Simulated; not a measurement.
# Electron bands of SiC

Moissanite 3C (SiC), cubic, space group F4̄3m (No. 216), with a = 4.358 Å. These bands were taken from an HSE06 calculation by the program (a plane-wave cutoff of 420 eV and 6 × 6 × 6 k-points). Dots are the computed points. Zero is the top of the valence band.

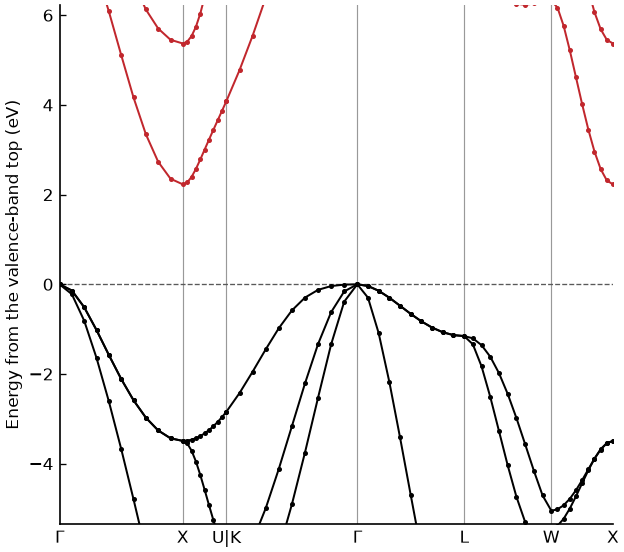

Along this path the valence-band top lies at Γ and the conduction-band bottom at X. That makes an indirect gap of 2.23 eV. Vertical transitions start at 5.72 eV, at X.

Cost of the run (SCF and bands, HSE06, SiC, 2 atoms, k-mesh 6×6×6, cutoff 420 eV): 24 s of wall time on 12 threads of Arm Neoverse V2, shared host.
